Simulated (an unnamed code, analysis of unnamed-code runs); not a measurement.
# Sn_Ca in CaO (Fm-3m), charge 0

Wanted: the geometry of Sn_Ca at charge 0 in CaO (Fm-3m), and the states that it brings. We take a cell of 64 host atoms with 1 Ca taken out and 1 Sn put in.

Calculated with the unnamed code; plane-wave PAW DFT, LDA; relaxation and single points of a defect supercell.

### 1. The starting structure

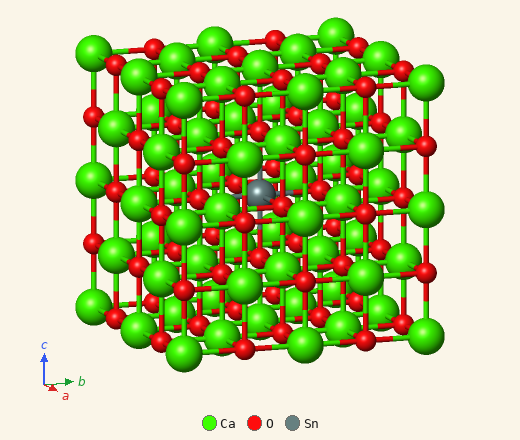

The starting structure, seen slightly off an axis (calcium green, oxygen red, tin teal). Some periodic images of atoms are drawn too.

The cell holds 64 atoms: 31 Ca, 32 O and 1 Sn. Cell: a = 9.416 Å, b = 9.416 Å, c = 9.416 Å, α = 90.0°, β = 90.0°, γ = 90.0°. It derives from CaO (space group Fm-3m). Nearest the centre at fractional (0.500, 0.500, 0.500): Sn57 at 0.00 Å, O63 at 2.35 Å, O62 at 2.35 Å, O61 at 2.35 Å, O31 at 2.35 Å, O46 at 2.35 Å, O53 at 2.35 Å, Ca58 at 3.33 Å.

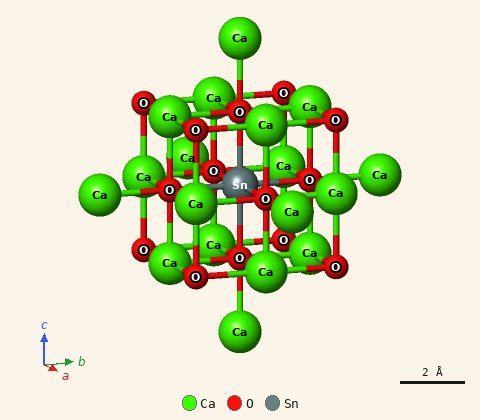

The atoms within 5 Å of the centre.

As a file:

```xyz
64
Lattice="9.4158 0.0000 0.0000 0.0000 9.4158 0.0000 0.0000 0.0000 9.4158" Properties=species:S:1:pos:R:3 pbc="T T T"
Ca    0.0000    0.0000    0.0000
Ca    0.0000    2.3540    2.3540
Ca    2.3540    0.0000    2.3540
Ca    2.3540    2.3540    0.0000
O     0.0000    0.0000    2.3540
O     0.0000    2.3540    0.0000
O     2.3540    0.0000    0.0000
O     2.3540    2.3540    2.3540
Ca    0.0000    0.0000    4.7079
Ca    0.0000    2.3540    7.0619
Ca    2.3540    0.0000    7.0619
Ca    2.3540    2.3540    4.7079
O     0.0000    0.0000    7.0619
O     0.0000    2.3540    4.7079
O     2.3540    0.0000    4.7079
O     2.3540    2.3540    7.0619
Ca    0.0000    4.7079    0.0000
Ca    0.0000    7.0619    2.3540
Ca    2.3540    4.7079    2.3540
Ca    2.3540    7.0619    0.0000
O     0.0000    4.7079    2.3540
O     0.0000    7.0619    0.0000
O     2.3540    4.7079    0.0000
O     2.3540    7.0619    2.3540
Ca    0.0000    4.7079    4.7079
Ca    0.0000    7.0619    7.0619
Ca    2.3540    4.7079    7.0619
Ca    2.3540    7.0619    4.7079
O     0.0000    4.7079    7.0619
O     0.0000    7.0619    4.7079
O     2.3540    4.7079    4.7079
O     2.3540    7.0619    7.0619
Ca    4.7079    0.0000    0.0000
Ca    4.7079    2.3540    2.3540
Ca    7.0619    0.0000    2.3540
Ca    7.0619    2.3540    0.0000
O     4.7079    0.0000    2.3540
O     4.7079    2.3540    0.0000
O     7.0619    0.0000    0.0000
O     7.0619    2.3540    2.3540
Ca    4.7079    0.0000    4.7079
Ca    4.7079    2.3540    7.0619
Ca    7.0619    0.0000    7.0619
Ca    7.0619    2.3540    4.7079
O     4.7079    0.0000    7.0619
O     4.7079    2.3540    4.7079
O     7.0619    0.0000    4.7079
O     7.0619    2.3540    7.0619
Ca    4.7079    4.7079    0.0000
Ca    4.7079    7.0619    2.3540
Ca    7.0619    4.7079    2.3540
Ca    7.0619    7.0619    0.0000
O     4.7079    4.7079    2.3540
O     4.7079    7.0619    0.0000
O     7.0619    4.7079    0.0000
O     7.0619    7.0619    2.3540
Sn    4.7079    4.7079    4.7079
Ca    4.7079    7.0619    7.0619
Ca    7.0619    4.7079    7.0619
Ca    7.0619    7.0619    4.7079
O     4.7079    4.7079    7.0619
O     4.7079    7.0619    4.7079
O     7.0619    4.7079    4.7079
O     7.0619    7.0619    7.0619
```

The host's dielectric constants go in as inputs: 3.86 for the electrons alone, 15.75 with the ions, from a response run on this crystal (DFPT, PBEsol) at that run's own cell.

The cell's shortest repeat is 9.4 Å.

### 2. Relaxation, LDA

Each atom starts 0.05 Å or so off its site in a random direction: a symmetric start keeps its symmetry, and would miss off-centre moves and Jahn–Teller distortions. Forces are taken at the zone centre alone.

The input, q0.relax_smeared/input.yaml:

```yaml
crystal:
  lattice:
    - [4.70791184, 0.0, 0.0]
    - [0.0, 4.70791184, 0.0]
    - [0.0, 0.0, 4.70791184]
  atoms:
    - { symbol: Ca, position: [0.0, 0.0, 0.0] }
    - { symbol: Ca, position: [0.0, 0.5, 0.5] }
    - { symbol: Ca, position: [0.5, 0.0, 0.5] }
    - { symbol: Ca, position: [0.5, 0.5, 0.0] }
    - { symbol: O, position: [0.0, 0.0, 0.5] }
    - { symbol: O, position: [0.0, 0.5, 0.0] }
    - { symbol: O, position: [0.5, 0.0, 0.0] }
    - { symbol: O, position: [0.5, 0.5, 0.5] }
  supercell: [2, 2, 2]
  defects: [{ substitution: { at: 56, symbol: Sn } }]
basis:
  ecutwfc: 420
  xc_grid: 2
hamiltonian:
  xc: lda
kpoints:
  mp_grid: { grid: [1, 1, 1] }
scf:
  occupations: { method: fermi_dirac, width: 0.01 }
  max_iter: 100
output:
  forces: true
  charged_corrections: { epsilon: 3.86, static_epsilon: 15.75 }
relax:
  f_tol: 0.01
  max_steps: 80
  random_displacement: { amplitude: 0.05, seed: 993 }
checkpoint:
  write: "../q0.relax_smeared.run"
  compress: false
  write_wavefunctions: true
  write_every: 100000
```

Launch:

```console
dft run input.yaml --threads 8 --pin off --max-ram 14131MiB --backend cpu --events-out ev --progress --plain --runs-dir out
```

Numbers of over 12 decimals in the logs are rounded to 6 here.

Output:

```text
[... repeated set-up lines and file paths are left out, and long positions are rounded to six places ...]
Engine: dft, aarch64-unknown-linux-gnu
Pseudopotentials: kind: paw
Pseudopotential: Ca, paw, valence charge 10, recommended cutoff 420 eV (normal), Ca.paw
Pseudopotential: O, paw, valence charge 6, recommended cutoff 420 eV (normal), O.paw
Pseudopotential: Sn, paw, valence charge 14, recommended cutoff 420 eV (normal), Sn.paw
Functional definition: SPW92
  exchange = slater_x
  correlation = pw_c
Crystal: 64 atoms, lattice volume = 834.786 Å³
Basis set: ecut = 420 eV, 16279 PW (Γ), exchange–correlation on 128×128×128 points (8 copies of the dense FFT grid, shifted against one another)
Bands: 322, of which v1, the nominal top of the filled ones, is band 258 counted from 1 (257 counted from 0)
Symmetry: 1 space group operations
k-points: 1
Non-local potential: Ca, projectors of the file, l = 0: 3, l = 1: 2, l = 2: 2
Non-local potential: O, projectors of the file, l = 0: 2, l = 1: 2, l = 2: 1
Non-local potential: Sn, projectors of the file, l = 0: 2, l = 1: 2, l = 2: 2, l = 3: 2
PAW form: soft (Blöchl's): semilocal exchange-correlation on the pseudo side does not see the compensation charge
PAW frozen core: Ca, regenerated for the run's functional, and the local potential with it (the file was generated under x = pbe(κ = 0.804, μ = 0.219515), c = pbe(β = 0.066725))
PAW frozen core: O, regenerated for the run's functional, and the local potential with it (the file was generated under x = pbe(κ = 0.804, μ = 0.219515), c = pbe(β = 0.066725))
PAW frozen core: Sn, regenerated for the run's functional, and the local potential with it (the file was generated under x = pbe(κ = 0.804, μ = 0.219515), c = pbe(β = 0.066725))
PAW one-centre angular grid: Ca, 110 points (default); XC on 64 Gauss nodes
PAW one-centre angular grid: O, 110 points (default); XC on 64 Gauss nodes
PAW one-centre angular grid: Sn, 590 points (default); XC on 64 Gauss nodes
Initial density: superposition of atomic densities (neutral atoms: chi_scale 0, normalization atom), corrected by the library's trained network
Initial wavefunctions: pseudopotential atomic-orbital guess
Functional: x = slater, c = lda
SCF iter   1: F=—  HF=-78711.630102 eV  |F-HF|=—  |Δ(HF+E_count)|=         —  Δρ=1.51e-2  dr2=2.11e0  ethr=1.77e-3  ⟨swp⟩=6.0  Hψ=1263  notcnv=0  defer=51
preconditioner: auto → Resta (q_TF=auto, 2.518 Å⁻¹)  ε∞=3.6  [insulator: Δε(μ)=1.548 eV  Ē_g=16.944 eV  σ=0.010 eV  W_gap=1.00  n_scr=250 (ndim 8)  ℏωp=27.4 eV  f_vac=0.000  D(μ)=0.00/eV (n_scr^D=0)  ε∞_Penn≈3.6]
SCF iter   2: F=—  HF=-78711.159424 eV  |F-HF|=—  |Δ(HF+E_count)|=   4.71e-1  Δρ=5.09e-3  dr2=3.21e-1  ethr=4.08e-4  ⟨swp⟩=2.0  Hψ=460  notcnv=0  defer=55
SCF iter   3: F=—  HF=-78711.062804 eV  |F-HF|=—  |Δ(HF+E_count)|=   9.66e-2  Δρ=1.68e-3  dr2=4.60e-2  ethr=6.21e-5  ⟨swp⟩=3.0  Hψ=378  notcnv=0  defer=55
SCF iter   4: F=—  HF=-78711.046695 eV  |F-HF|=—  |Δ(HF+E_count)|=   1.61e-2  Δρ=3.63e-4  dr2=2.00e-3  ethr=8.92e-6  ⟨swp⟩=3.0  Hψ=481  notcnv=0  defer=55
SCF iter   5: F=—  HF=-78711.048359 eV  |F-HF|=—  |Δ(HF+E_count)|=   1.66e-3  Δρ=1.52e-4  dr2=1.96e-4  ethr=3.88e-7  ⟨swp⟩=2.0  Hψ=408  notcnv=0  defer=55
SCF iter   6: F=—  HF=-78711.048323 eV  |F-HF|=—  |Δ(HF+E_count)|=   3.64e-5  Δρ=5.04e-5  dr2=1.78e-5  ethr=3.81e-8  ⟨swp⟩=2.0  Hψ=396  notcnv=0  defer=55
SCF iter   7: F=-78711.048319 eV  HF=-78711.048319 eV  |F-HF|=4.14e-7  |Δ(HF+E_count)|=   3.71e-6  Δρ=9.25e-6  dr2=6.99e-7  ethr=4.84e-10  ⟨swp⟩=4.0  Hψ=939  notcnv=0
SCF 1 converged in 7 iterations: F = -78711.048319 eV  dr2 = 6.99e-7
  greatest PAW one-centre occupation: 0.996 electrons in one spin orbital (limit 2), on the Ca atom at site 40 (counted from 0), in its partial waves of l = 0
relax step   1: F+E_penalty+E_count = -78711.04831871 eV  Δ(F+E_penalty+E_count) = +0.000e0 eV  max|allowed force component| = 1.588e0 eV/Å  Δτ_max = 0.0000 Å  (7 SCF iters, dr2 threshold 2.50e-6 eV, accepted)
[... the SCF cycles and remarks between the steps are left out from here to the last step ...]
relax step   2: F+E_penalty+E_count = -78711.75579932 eV  Δ(F+E_penalty+E_count) = -7.075e-1 eV  max|allowed force component| = 7.449e-1 eV/Å  Δτ_max = 0.1942 Å  (6 SCF iters, dr2 threshold 1.00e-4 eV, accepted)
relax step   3: F+E_penalty+E_count = -78712.23801722 eV  Δ(F+E_penalty+E_count) = -4.822e-1 eV  max|allowed force component| = 4.099e-2 eV/Å  Δτ_max = 0.0703 Å  (6 SCF iters, dr2 threshold 3.47e-5 eV, accepted)
relax step   4: F+E_penalty+E_count = -78712.24109397 eV  Δ(F+E_penalty+E_count) = -3.077e-3 eV  max|allowed force component| = 5.472e-3 eV/Å  Δτ_max = 0.0215 Å  (6 SCF iters, dr2 threshold 1.05e-7 eV, accepted)
iter 1 solved again at ethr=9.33e-12 eV; its pass at ethr=3.10e-3 eV (dr2=4.81e-8 eV) is discarded
SCF iter   1: F=—  HF=-78712.241094 eV  |F-HF|=—  |Δ(HF+E_count)|=         —  Δρ=2.66e-6  dr2=4.85e-8  ethr=9.33e-12  ⟨swp⟩=1.0  Hψ=895  notcnv=0  defer=55
iter 2 did not close the SCF: its close was put off for the readings that it lacked (scf_convergence_deferred on its scf_iter line)
SCF iter   2: F=-78712.241094 eV  HF=-78712.241094 eV  |F-HF|=1.96e-9  |Δ(HF+E_count)|=   6.69e-9  Δρ=9.65e-7  dr2=8.29e-9  ethr=9.33e-12  ⟨swp⟩=2.0  Hψ=484  notcnv=0  defer=55
iter 3 did not close the SCF: its close was put off for the readings that it lacked (scf_convergence_deferred on its scf_iter line)
SCF iter   3: F=-78712.241094 eV  HF=-78712.241094 eV  |F-HF|=5.82e-10  |Δ(HF+E_count)|=  5.82e-11  Δρ=4.19e-7  dr2=1.94e-9  ethr=1.61e-12  ⟨swp⟩=2.0  Hψ=268  notcnv=0  defer=55
iter 4 did not close the SCF: its close was put off for the readings that it lacked (scf_convergence_deferred on its scf_iter line)
SCF iter   4: F=-78712.241094 eV  HF=-78712.241094 eV  |F-HF|=4.37e-11  |Δ(HF+E_count)|=  1.46e-10  Δρ=4.65e-8  dr2=3.79e-11  ethr=1.00e-12  ⟨swp⟩=2.0  Hψ=268  notcnv=0  defer=55
iter 5 did not close the SCF: its close was put off for the readings that it lacked (scf_convergence_deferred on its scf_iter line)
SCF iter   5: F=-78712.241094 eV  HF=-78712.241094 eV  |F-HF|=1.46e-11  |Δ(HF+E_count)|=  1.46e-11  Δρ=2.60e-8  dr2=6.73e-12  ethr=1.00e-12  ⟨swp⟩=1.0  Hψ=267  notcnv=0  defer=55
SCF iter   6: F=-78712.241094 eV  HF=-78712.241094 eV  |F-HF|=0.00e0  |Δ(HF+E_count)|=    0.00e0  Δρ=9.39e-9  dr2=5.60e-13  ethr=1.00e-12  ⟨swp⟩=1.0  Hψ=593  notcnv=0
SCF 5 converged in 6 iterations: F = -78712.241094 eV  dr2 = 5.60e-13
relax step   5: F+E_penalty+E_count = -78712.24109399 eV  Δ(F+E_penalty+E_count) = -2.430e-8 eV  max|allowed force component| = 5.458e-3 eV/Å  Δτ_max = 0.0000 Å  (6 SCF iters, accepted)
NSCF: frozen V_eff on 1 k-points
the band table was solved once a step of the walk had ended and its energy, with any forces and stress, was formed, with the checks that follow a solve (1300 applications of the Hamiltonian). They found nothing against the state; [...]
SCF converged after 6 iterations
Free energy (F): -78712.241094 eV
Harris-Foulkes:  -78712.241094 eV  (|F-HF|=0.00e0)
Internal energy: -78712.241094 eV  (E = F + TS)
E sigma→0 (E₀):  -78712.241094 eV
Fermi energy:    10.525064 eV
--- Per-component energies (eV) ---
  E_band       = -2851.277498
  E_kinetic    = 14506.384969
  E_local      = -27593.133519  (includes V_loc(G=0)·N_el)
  E_nonlocal   = 3649.617146
  E_hartree    = 9308.789519
  E_xc         = -6974.192733
  E_vxc        = -8461.337084  (∫ρ·V_xc dr)
  E_paw        = -34005.117536  (= ΣΔE_a)
  E_vpaw       = -3570.467791  (= ΣTr[D̂ρ^β])
  E_aug_tail   = 0.079770  (compensation charges beyond the density's cutoff)
  E_ewald      = -37616.973236
  E_core_change = 12.304525  (= ΣΔE_core)
  E_smearing   = -0.000000  (= −TS)
  E_closure    = 0.000000  (closes the sum)
  Σ components = -78712.241094   (vs F -78712.241094, Δ=0.00e0)
--- Forces (eV/Å), atoms counted from 1 ---
  atom   1  Ca     0.00039099     0.00010023     0.00011743
  atom   2  Ca    -0.00016365     0.00059258     0.00046646
  [... 9 atoms left out ...]
  atom  12  Ca     0.00029590    -0.00043775    -0.00062846
  [... 18 atoms left out ...]
  atom  31  O      0.00499019     0.00204241     0.00081959
  [... 2 atoms left out ...]
  atom  34  Ca    -0.00005451     0.00019640    -0.00083121
  [... 7 atoms left out ...]
  atom  42  Ca    -0.00047493    -0.00109407    -0.00008639
  [... 3 atoms left out ...]
  atom  46  O     -0.00002512     0.00206837     0.00008286
  [... 6 atoms left out ...]
  atom  53  O     -0.00091788    -0.00008083     0.00202268
  [... 3 atoms left out ...]
  atom  57  Sn     0.00058885     0.00177987    -0.00073761
  [... 3 atoms left out ...]
  atom  61  O      0.00053894     0.00092470    -0.00545814
  atom  62  O     -0.00072616    -0.00516920    -0.00029570
  atom  63  O     -0.00188594     0.00028664    -0.00101057
  [... 1 atom left out ...]
  max |Σ_I F_I| component: 1.21e-6 eV/Å
--- Band table (eV) ---
  k-point 0: bands = ["-28.8215", "-28.7565", "-28.7564", "-28.7564", [... 314 left out ...] "16.0804", "16.0859", "16.0859", "16.0958"]
--- Relaxed structure (5 steps of the walk, 5 accepted, 0 SCFs on fresh bases) ---
  F+E_penalty+E_count = -78712.24109399 eV   max|allowed force component| = 5.458e-3 eV/Å
  atoms:
    - { symbol: Ca, position: [-8.284279317426923e-5, -0.000163, -0.000166] }
    - { symbol: Ca, position: [-7.881718247317852e-5, 0.249842, 0.249845] }
    [... 9 atoms left out ...]
    - { symbol: Ca, position: [0.249042, 0.249069, 0.499868] }
    [... 18 atoms left out ...]
    - { symbol: O, position: [0.238524, 0.499786, 0.499821] }
    [... 2 atoms left out ...]
    - { symbol: Ca, position: [0.499910, 0.248999, 0.249024] }
    [... 7 atoms left out ...]
    - { symbol: Ca, position: [0.499922, 0.249084, 0.750735] }
    [... 3 atoms left out ...]
    - { symbol: O, position: [0.499925, 0.238911, 0.499854] }
    [... 6 atoms left out ...]
    - { symbol: O, position: [0.499943, 0.499828, 0.238896] }
    [... 3 atoms left out ...]
    - { symbol: Sn, position: [0.499973, 0.499703, 0.499796] }
    [... 3 atoms left out ...]
    - { symbol: O, position: [0.499919, 0.499800, 0.761304] }
    - { symbol: O, position: [0.499947, 0.761314, 0.499849] }
    - { symbol: O, position: [0.760922, 0.499835, 0.499872] }
    [... 1 atom left out ...]
```

The job ended after 17 s (8 threads of Arm Neoverse V1, shared host; peak memory 1.1 GiB; 2 min of CPU time).

The steps of the relaxation:

```csv
step,energy less that of the first step (eV),largest force component (eV/Å)
1,0.0000,1.5875
2,-0.7075,0.7449
3,-1.1897,0.0410
4,-1.1928,0.0055
5,-1.1928,0.0055
```

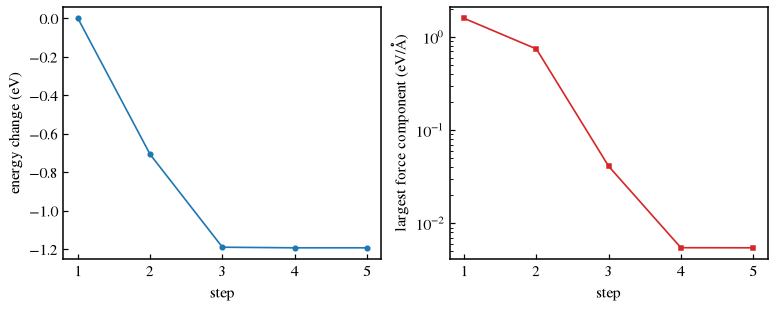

Energy and largest force along the relaxation.

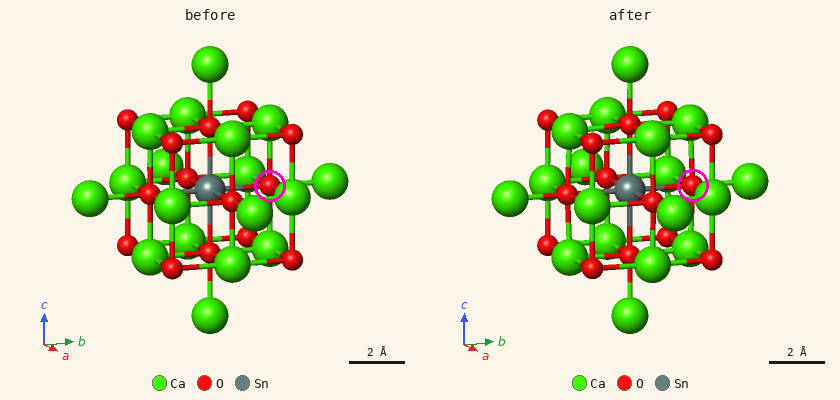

Before and after: the atoms that start within 5 Å of the centre. O62, which moves most, is ringed if it is among them.

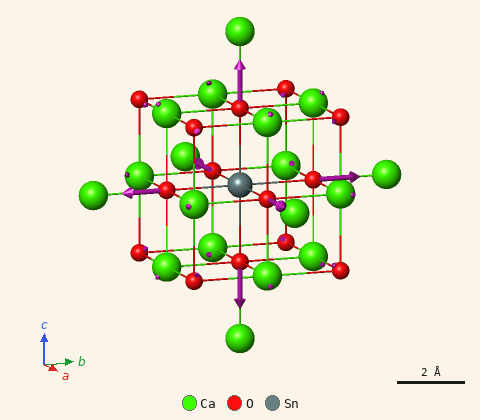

Displacements in the relaxation from the typed sites near the centre, exaggerated, the mean shift taken out; the longest in the cell stands for 0.11 Å.

The atoms that moved most (Å, from the sites as typed, ahead of the random displacement, the mean shift of all atoms taken out):

```csv
atom,dx,dy,dz,length
O62,0.000,0.108,0.000,0.108
O61,0.000,0.000,0.108,0.108
O31,-0.107,-0.001,0.000,0.107
O63,0.104,0.000,0.000,0.104
O53,0.000,0.000,-0.103,0.103
O46,0.000,-0.103,0.000,0.103
O55,0.015,0.000,0.000,0.015
O38,0.000,-0.015,0.000,0.015
```

The largest force component ends at 0.0055 eV/Å, within the tolerance of 0.01 eV/Å. The energy fell by 1.19 eV, counted from the randomly displaced start.

Neighbours of Sn57 at the end:

```csv
atom,distance (Å)
O46,2.456
O53,2.457
O63,2.457
O31,2.462
O61,2.462
O62,2.463
Ca34,3.339
Ca44,3.339
Ca51,3.339
Ca42,3.339
Ca12,3.339
Ca59,3.340
Ca19,3.340
Ca27,3.340
Ca50,3.340
Ca58,3.340
```

(Part 1 of 2 ends here.)

[Logs are printed without paths, hosts, clocks, repeated set-up lines and the standing remarks that a program may print on its own settings, such as how far it seeks lower states.]

[Hosts, paths, dates, database ids (printed as entryN), source tags and the programs' standing remarks are cut or masked in the printed files.]

[A defect's name tells the site on which it was built; relaxed atoms can leave that site.]

[For some hosts the program warned that the k-mesh of the response run may be too coarse for force constants and the static dielectric constant; such warnings are not shown here.]
